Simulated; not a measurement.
# Zn_i (4-fold void) in CaZnC2O6 (R-3), charge +2, part 2 of 2

How does the lattice of CaZnC2O6 (R-3) respond to Zn_i (4-fold void) at charge +2, and which states lie at the filling edge? The model is a cell of 80 host atoms with 1 Zn put in.

Plane-wave PAW DFT, PBEsol; relaxation and single points of a defect supercell at fixed charge in a uniform background.

So far: The structure; Geometry, PBEsol.

### Step 2. Geometry, PBEsol (continued)

Level of this step: plane-wave PAW DFT, PBEsol; relaxation of all atoms of a defect supercell at fixed charge in a uniform background.

The steps of the relaxation:

```csv
step,energy less that of the first step (eV),largest force component (eV/Å)
1,0.0000,6.4988
2,-3.8000,3.4480
3,-5.2206,1.4581
4,-5.6890,0.7251
5,-5.9093,0.4326
6,-6.0279,0.3383
7,-6.1113,0.2365
8,-6.1636,0.0983
9,-6.1698,0.0414
10,-6.1705,0.0133
```

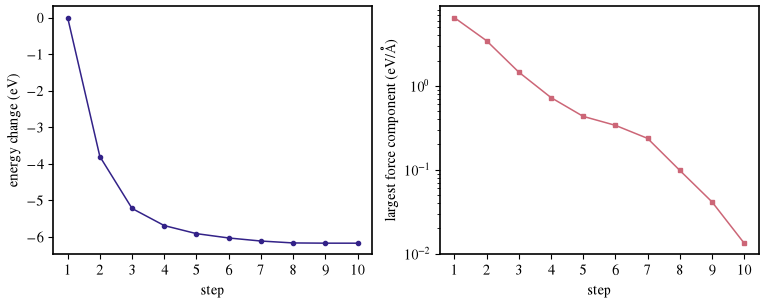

Energy and largest force along the relaxation.

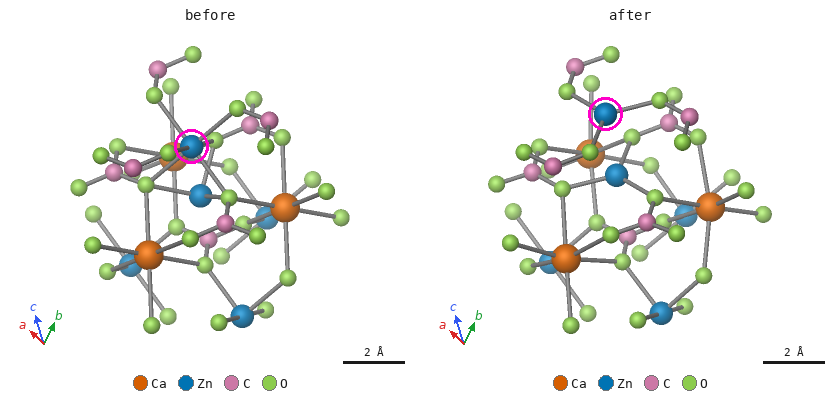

Before and after: the atoms that start within 5 Å of the centre. Zn2, which moves most, is ringed if it is among them.

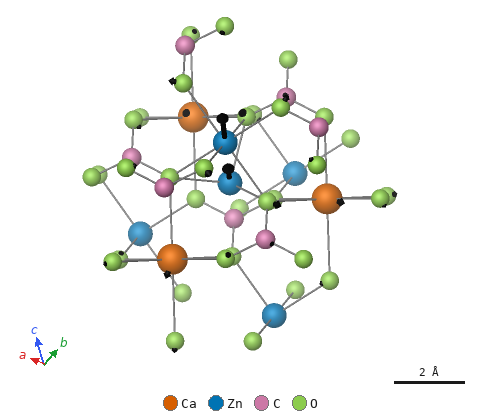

Displacements in the relaxation from the typed sites near the centre, scaled, the mean shift taken out; the longest in the cell stands for 1.33 Å.

The atoms that moved most (Å, from the sites as typed, ahead of the random displacement, the mean shift of all atoms taken out):

```csv
atom,dx,dy,dz,length
Zn2,0.001,0.000,1.331,1.331
Zn81,-0.001,-0.001,0.787,0.787
O7,0.016,-0.216,-0.137,0.256
O6,-0.195,0.093,-0.136,0.256
O5,0.178,0.122,-0.135,0.254
Ca21,-0.190,0.062,-0.136,0.242
Ca11,0.043,-0.194,-0.136,0.241
Ca41,0.147,0.133,-0.135,0.240
```

The largest force component ends at 0.0133 eV/Å, within the tolerance of 0.02 eV/Å. The energy fell by 6.17 eV, counted from the randomly displaced start.

Neighbours of Zn81 at the end:

```csv
atom,distance (Å)
O7,1.859
O6,1.860
O5,1.860
C4,2.721
Zn2,2.725
C43,2.824
C23,2.825
C13,2.825
```

### Step 3. Single point on the relaxed structure

The relaxed structure is kept and the sampling changed to a 2×2×2 shifted mesh. This run also reports how far each state near the gap is spread.

The sampling is now a 2×2×2 shifted mesh.

Contents of qp2.point/input.yaml:

```yaml
crystal:
  checkpoint: "../qp2.relax.run"
  host: checkpoint
total_charge: 2
basis:
  ecutwfc: 420
  xc_grid: 2
hamiltonian:
  xc: pbesol
kpoints:
  mp_grid: { grid: [2, 2, 2], shift: [0.5, 0.5, 0.5] }
scf:
  occupations: { method: fermi_dirac, width: 0.01 }
  max_iter: 100
output:
  forces: true
  eigenvalues: true
  charged_corrections:
    epsilon: [3.38, 3.38, 2.61]
    static_epsilon: [10.54, 10.54, 8.61]
    defect_position: [0.181599, 0.181599, 0.181599]
  eigenstates: { localisation: true }
  populations: true
  band_densities: [{ bands: [v1, v1] }, { bands: [c1, c1] }]
  write_density: true
  write_potential: true
  volumetric_format: npy
  elf: true
checkpoint:
  read: "../qp2.relax.run"
  write: "../qp2.point.run"
  compress: false
  write_wavefunctions: false
  write_every: 100000
```

Started as:

```
$ dft run input.yaml --threads 4 --pin off --max-ram 7536MiB --backend cpu --events-out ev --progress --plain --runs-dir out
```

Numbers of over 12 decimals in the logs are rounded to 6 here.

The log of the run:

```text
[...]
crystal.checkpoint: the structure is that of <dir>, a `relax` run, at its step 10: its result, under pbesol at a charge of 2 e; 81 atoms read, 0 with a starting moment; crystal.structure_sha256 for this input is
[...]
Crystal: 81 atoms, lattice volume = 851.613 Å³
Basis set: ecut = 420 eV, 16631 PW (Γ), exchange–correlation on 162×162×162 points (8 copies of the dense FFT grid, shifted against one another)
Bands: 350, of which v1, the nominal top of the filled ones, is band 269 counted from 1 (268 counted from 0)
Symmetry: 1 space group operations
[...]
k-points: 4 of 8 (time reversal used)
[...]
Stability of the state it starts from, as read at its close in the unpolarized treatment: not read negative (Ritz values of 1 − χ₀K, real part plus size of imaginary part, from 1.1 to 1.4, by its mixing steps under no symmetry)
[...]
iter 1 solved again at ethr=5.66e-7 eV; its pass at ethr=3.10e-3 eV (dr2=3.05e-3 eV) is discarded
[...]
SCF iter   7: F=-74789.580502 eV  HF=-74789.580502 eV  |F-HF|=5.49e-8  |Δ(HF+E_count)|=   1.72e-7  Δρ=3.14e-6  dr2=5.36e-8  ethr=1.86e-11  ⟨swp⟩=14.2  Hψ=10907  notcnv=0
SCF 1 converged in 7 iterations: F = -74789.580502 eV  dr2 = 5.36e-8
[...]
SCF converged after 7 iterations
Free energy (F): -74789.580502 eV
[...]
Internal energy: -74789.580502 eV  (E = F + TS)
E sigma→0 (E₀):  -74789.580502 eV
Fermi energy:    7.638484 eV
[...]
--- Forces (eV/Å), atoms counted from 1 ---
  atom   1  Ca    -0.00142364     0.00015714     0.00422915
  atom   2  Zn    -0.00063088     0.00029567    -0.01751083
  [... 1 atom left out ...]
  atom   4  C      0.00173427    -0.00170224    -0.00097473
  atom   5  O      0.02626873    -0.00906966     0.01257958
  atom   6  O     -0.00291297     0.02700004     0.01359976
  atom   7  O     -0.02330172    -0.01482457     0.01333087
  [... 11 atoms left out ...]
  atom  19  O      0.00350576     0.00674885    -0.00519487
  [... 3 atoms left out ...]
  atom  23  C     -0.01037618     0.00498292    -0.00364493
  [... 4 atoms left out ...]
  atom  28  O      0.00358494    -0.00571801    -0.00678753
  [... 14 atoms left out ...]
  atom  43  C      0.01033319     0.00790551    -0.00266605
  [... 6 atoms left out ...]
  atom  50  O     -0.00764789     0.00056882    -0.00465200
  [... 30 atoms left out ...]
  atom  81  Zn     0.00067742     0.00139318     0.02048938
  max |Σ_I F_I| component: 5.74e-6 eV/Å
[...]
F Makov-Payne    = n/a  (the rows are of the electrons' constant alone; dft place-levels tells what screens the charge)
[...]
--- Band table (eV) ---
[...]
[... further k-points left out ...]
--- Löwdin populations: 81 sites ---
  site symbol       q [e]
     0     Ca      8.2836
     1     Zn     10.5432
  [... 1 atom left out ...]
     3      C      3.3397
     4      O      6.6789
     5      O      6.6789
     6      O      6.6789
  [... 11 atoms left out ...]
    18      O      6.6428
  [... 3 atoms left out ...]
    22      C      3.2831
  [... 4 atoms left out ...]
    27      O      6.6431
  [... 14 atoms left out ...]
    42      C      3.2830
  [... 6 atoms left out ...]
    49      O      6.6429
  [... 30 atoms left out ...]
    80     Zn     10.5430
  spilling = 0.010344 (of n_electrons = 538.000000)
--- Band densities, each state counted as filled ---
  window                                       electrons  max residual (eV)  cut levels
  bands: [v1, v1]                               2.000000             1.7e-9           0
  bands: [c1, c1]                               2.000000             1.6e-4           0
```

Elapsed: 2.2 min, on 4 threads of Arm Neoverse V1, shared host; peak memory 5.1 GiB.

Reading the cycles: dr2 is the Hartree energy of the density residual (eV), the measure of convergence; HF is the Harris–Foulkes estimate of the energy, which meets the free energy F at convergence.

Under PBEsol at a 2×2×2 shifted mesh the largest force component on this structure is 0.03 eV/Å.

States next to the filling edge at the first k-point, on the run's own zero (eigenstates.tsv). The participation number counts the atoms that a state is spread over, of 81; bands count from 0.

```csv
spin,band,energy (eV),occupation,participation,largest share on,share
both,263,5.489,2.00,20.4,O39,0.09
both,264,5.500,2.00,12.6,O16,0.11
both,265,5.715,2.00,14.8,O37,0.10
both,266,5.794,2.00,17.1,O26,0.10
both,267,5.795,2.00,17.2,O45,0.08
both,268,5.986,2.00,13.9,O16,0.11
both,269,9.291,0.00,12.1,Zn2,0.18
both,270,9.959,0.00,45.0,Zn81,0.05
both,271,10.471,0.00,36.4,Zn81,0.07
both,272,10.574,0.00,47.1,C74,0.06
both,273,10.758,0.00,48.1,Zn81,0.06
```

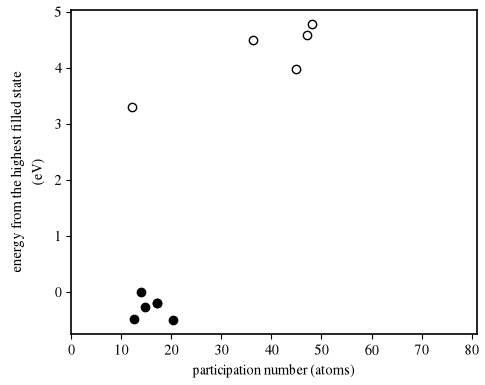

States next to the filling edge at the first k-point: energy against spread. Filled marks are occupied, open marks empty.

Under PBEsol at the first k-point of a 2×2×2 shifted mesh, the highest filled state is spread over 14 of 81 atoms, and the lowest empty one, 3.31 eV above it, is spread over 12 of 81 atoms.

Löwdin populations of the atoms near the centre, and their excess over far atoms of the same element, which can also hold differences between inequivalent host sites (the log counts sites from 0):

```csv
atom,distance from the centre (Å),electrons,excess
Zn81,0.79,10.543,0.052
C4,1.93,3.340,0.031
O7,2.02,6.679,0.035
O6,2.03,6.679,0.035
O5,2.04,6.679,0.035
O50,2.29,6.643,-0.001
O28,2.29,6.643,-0.001
O19,2.30,6.643,-0.001
```

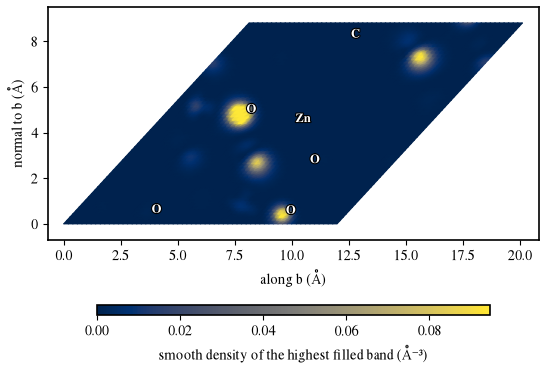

Smooth density of the highest filled band in the bc plane at fractional x = 0.182, through the centre, with atoms of O and C and Zn within 0.45 Å of it.

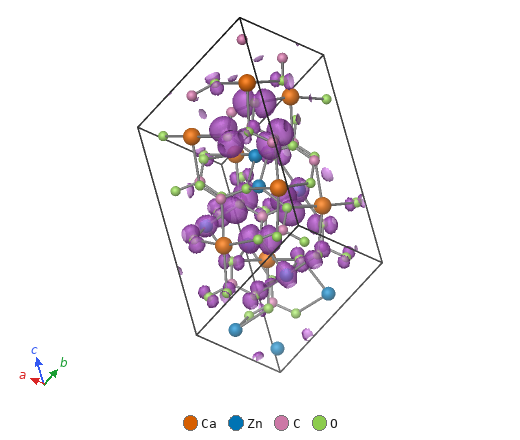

Surface of smooth density of the highest filled band = 0.017 Å⁻³, which holds about 70 % of the integral of its size. Bonds to atoms that aren't drawn are left out.

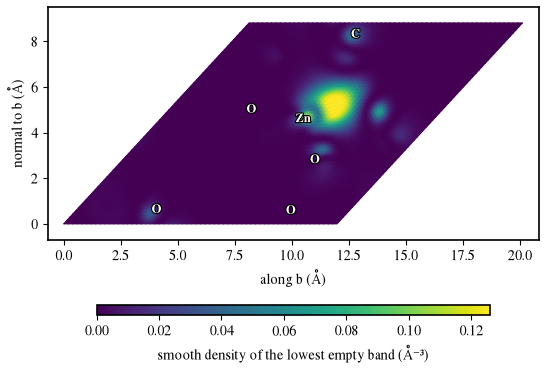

Smooth density of the lowest empty band in the bc plane at fractional x = 0.182, through the centre, with atoms of O and C and Zn within 0.45 Å of it.

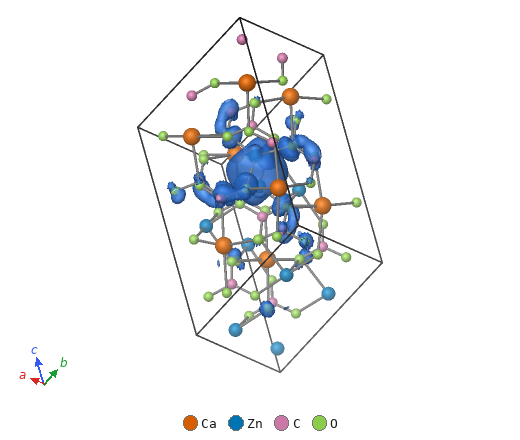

Surface of smooth density of the lowest empty band = 0.017 Å⁻³, which holds about 70 % of the integral of its size. Bonds to atoms that aren't drawn are left out.

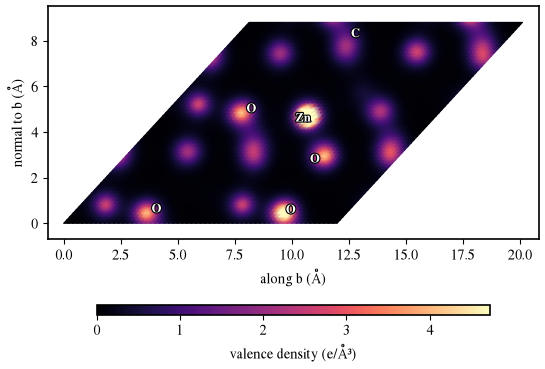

Valence density in the bc plane at fractional x = 0.182, through the centre, with atoms of O and C and Zn within 0.45 Å of it. It is the smooth field of the valence electrons, not physical close to the nuclei.

### Step 4. What came out

```yaml
charge: +2
total_moment: none, the run has no spin polarisation
energy_gained_in_the_first_finished_relaxation_of_this_state_as_set_up: 6.17 eV, from the start as set up
largest_displacement_from_the_places_given_at_the_start: 1.33 Å
neighbours_of_zn81: O 1.86, O 1.86, O 1.86, C 2.72, Zn 2.72, C 2.82, C 2.82, C 2.83 Å
highest_filled_state_at_the_first_k_point: spread over 14 of 81 atoms
lowest_empty_state_at_the_first_k_point: 3.31 eV above it, spread over 12 of 81 atoms
```

In words: At charge +2 the cell relaxes by 6.17 eV from its start (a figure that depends in part on that start) in its first finished relaxation; after the last one (PBEsol) atoms stand up to 1.33 Å from the places given at the start; at the first k-point the highest filled state is spread over 14 of 81 atoms and the lowest empty one lies 3.31 eV above it. The energy fell by 6.171 eV from the randomly displaced start; against the sites as typed, Zn2 ends farthest off, by 1.33 Å, once the mean shift is taken out. Zn81 ends 0.79 Å from where it was put, so the defect's name tells the start alone. Limits: PBEsol makes the gap too small and tends to spread out bound carriers.

[Logs are printed without paths, hosts, clocks, repeated set-up lines and the standing remarks that a program may print on its own settings, such as how far it seeks lower states.]

[Hosts, paths, dates, database ids (printed as entryN), source tags and the programs' standing remarks are cut or masked in the printed files.]

[A defect's name tells the site on which it was built; relaxed atoms can leave that site.]

[For some hosts the program warned that the k-mesh of the response run may be too coarse for force constants and the static dielectric constant; such warnings are not shown here.]
